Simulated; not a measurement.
# K on the Cd site in CdS: how the atoms around it move

K on the Cd site in CdS, a crystal with space group P6₃mc: charge state +1, in a supercell of 72 atoms whose total spin moment was set to 2 μB. The atoms were relaxed with r²SCAN.

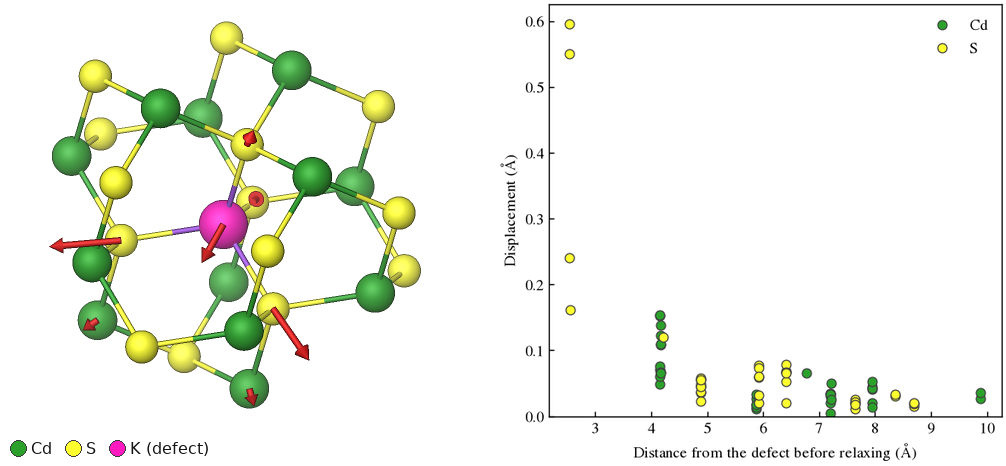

Left: the surroundings of the defect before relaxing, with arrows 3 times as long as the displacements. Right: how far each other atom moves.

The nearest neighbours of the K atom are four S. Their distance from it grows from 2.55 to 2.95 Å on average. K itself leaves the site's centre by 0.37 Å. The largest displacement of another atom is 0.60 Å; beyond 6.2 Å, half the shortest distance between a defect and its periodic image, no atom moves by more than 0.08 Å.

Run time: 40 s on 1 × NVIDIA H100 80GB HBM3 with 10 threads of AMD EPYC 7R13 (Zen 3), shared host (relaxation of atoms, r2SCAN, spin-polarised, KCd35S36, 72 atoms, charge +1, k-mesh 1×1×1, cutoff 500 eV).
